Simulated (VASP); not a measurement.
# CaZr: pressure against volume, fitted and tested on a withheld row

System: CaZr, 1 Zr and 1 Ca in the cell, space group P4/mmm. It takes the structure of a Materials Project entry for CaPb (space group 123 there), with some of its atoms replaced by other elements, volume scaled by an estimate. From the study “A VASP study of CaZr (BLYP): structure first, properties next”.

Method: BLYP; plane waves and PAW (Zr_sv, Ca_sv); invented cell (VASP 6.6.1). Settings shared by all rows: PAW datasets (Zr_sv, Ca_sv), PAW release PBE 64, 6×6×4 k-mesh, ENCUT 400 eV, ISMEAR 1, SIGMA 0.2 eV. Spin-orbit coupling is left out; it would split some degenerate bands. The k-sampling is coarse for a metal, so the Fermi level, pressures and the shape of the cell carry errors. All values are for a static lattice at zero temperature.

Each row is one run; the cell is scaled evenly and the fractional positions agree within 0.0002.

The table, with one value held back:

```
volume (Å³/atom)  pressure (GPa)
          27.187           2.842
          27.765           1.800
          28.344               ?
          28.922          -0.016
          29.501          -0.815
          30.079          -1.530
          30.658          -2.188
```

Q: Choose a law, fit it, and give the withheld pressure (volume = 28.344 Å³/atom).

**Law.** The bulk modulus is B = −dP/d ln V, and it changes with volume, so the pressure is fitted as a parabola in u = ln(V/28.922). In symbols, P = c0 + c1 u + c2 u², with pressure in GPa.

**Fit.** Least squares on 6 rows gives c0 = -0.018324, c1 = -41.5633 and c2 = 75.0001.

```
volume (Å³/atom)          u  computed      fit  computed − fit
          27.187  -0.061864     2.842   2.8400          0.0020
          27.765  -0.040826     1.800   1.8036         -0.0036
          28.922          0    -0.016  -0.0183          0.0023
          29.501   0.019822    -0.815  -0.8127         -0.0023
          30.079   0.039225    -1.530  -1.5332          0.0032
          30.658   0.058291    -2.188  -2.1863         -0.0017
```

At V = 28.922, where u = 0, the slope gives B = −dP/d ln V = 41.6 GPa. The fit crosses zero pressure at u = -4.4e-4, V = 28.91 Å³/atom.

Shape and fractional positions are held, so this modulus can lie above that of a cell free to relax.

**Prediction.** At volume = 28.344 Å³/atom, u = -0.020187, so the law predicts 0.8513 GPa. The computed value is 0.851 GPa, within one unit of its last digit of the prediction. The row lies between fitted rows, so this is an interpolation. The miss is of the size of the rounding of the printed values.

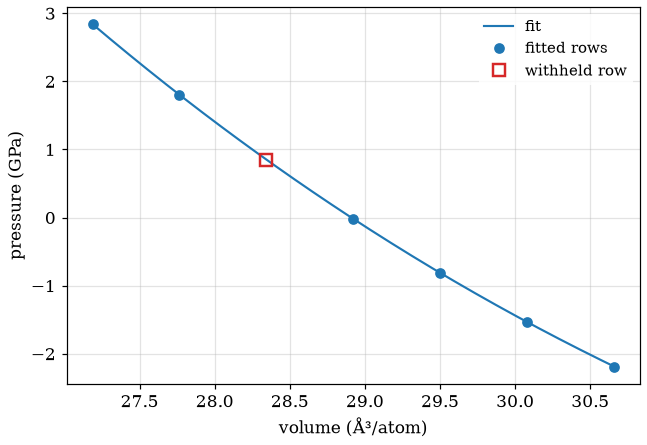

The rows, the fitted law and the withheld row.

Measured cost of this study's runs, whether or not they are used above (VASP, SCF, BLYP, CaZr, 2 atoms, k-mesh 6×6×4, cutoff 400 eV): 7 runs, 27 to 33 s each, on 1 MPI rank of AMD EPYC 7R43 (Zen 3), shared host.

[Lines on the potential files, build, host, timing and source positions are cut from VASP's logs without a mark.]

[Logs are printed without paths, hosts, clocks, repeated set-up lines and the standing remarks that a program may print on its own settings, such as how far it seeks lower states.]

[Hosts, paths, dates, database ids (printed as entryN), source tags and the programs' standing remarks are cut or masked in the printed files.]

[A measured line is paired with the nearest computed mode of its activity, which favours agreement.]

[In band tables of VASP the shares of atoms and orbitals are scaled to a sum of 1 inside the atoms' spheres.]
